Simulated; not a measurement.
## Electronic structure of BaNi2P2 in real space

```xyz
10
Lattice="3.9095 0.0000 0.0000 0.0000 3.9095 0.0000 0.0000 0.0000 12.0823" Properties=species:S:1:pos:R:3 pbc="T T T"
Ba    0.0000    0.0000    0.0000
Ba    1.9547    1.9547    6.0411
Ni    0.0000    1.9547    3.0206
Ni    1.9547    0.0000    9.0617
Ni    1.9547    0.0000    3.0206
Ni    0.0000    1.9547    9.0617
P     1.9547    1.9547    1.9300
P     0.0000    0.0000    7.9712
P     0.0000    0.0000    4.1111
P     1.9547    1.9547   10.1522
```

Space group I4/mmm; a structure from a database of computed crystals, not necessarily the ambient phase; computed pressure about −3 GPa in this cell; computed without spin polarisation.

Computed with DFT PBEsol, scalar-relativistic, plane waves, PAW.

Core electrons are frozen (PAW), and the valence fields are smoothed inside the atomic spheres.

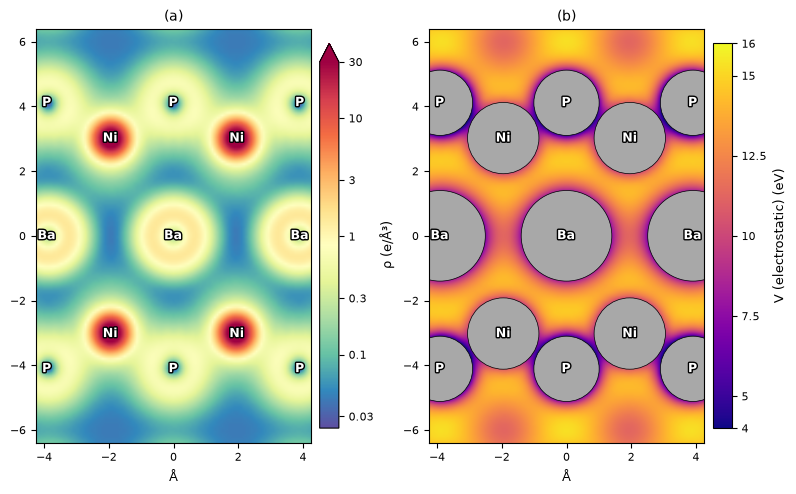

Figure 1. (a) valence charge density (pseudo); (b) electrostatic potential (local pseudopotential plus Hartree) felt by an electron on the (100) plane of the conventional cell. Grey discs cover the atomic cores in the potential map.

### What does the map show?

- Atoms in the plane: Ba, Ni and P.
- Ni–P (2.24 Å): ρ is about 0.58 e/Å³ halfway.
- Between the atoms the lowest density in this plane is 0.04 e/Å³.
- Outside the cores the potential energy rises away from the atoms and is highest about 1.9 Å from the nearest atoms; its zero is arbitrary.

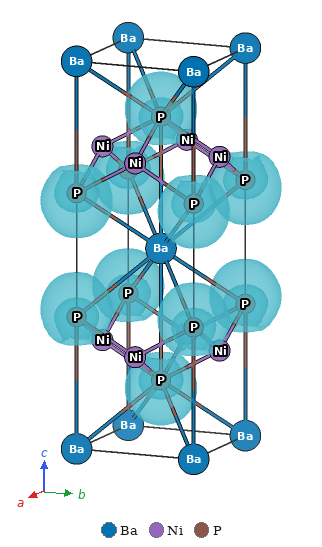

Figure 2. Isosurface of the ELF at 0.7 (cyan), seen slightly off an axis. Only the valence region is drawn (cores and ρ < 0.01 e/Å³ removed). Sticks mark near contacts.

### Describe the localisation domains.

At this value the surface marks out four regions wrapped around P (the valence shell of each), counted in one cell of 10 atoms. Regions shared between cells count once. Profiles from the grid: Ni–P (2.24 Å): the ELF peaks at about 0.80 in the valence shell of P, 0.8 Å from its nucleus, and is about 0.50 at the midpoint. Ba–P (3.37 Å): the ELF peaks at about 0.80 in the valence shell of P, 0.9 Å from its nucleus, and drops to about 0.10 between the two atoms (no localised pair shows between them).

### Does the calculation give a band gap?

It is gapless in this calculation (a metal or semimetal).

Run time: the PBEsol relaxation behind this (5 atoms in its input) took 25 s (wall time) on 2 threads of AMD EPYC 9R45 (Zen 5), with a peak memory of 0.75 GiB. Launch command: `dft run input.yaml --threads 2 --pin off --max-ram 5120MiB --backend cpu --events-out ev --progress --plain --runs-dir out`. The host was shared, and the program was a development build.
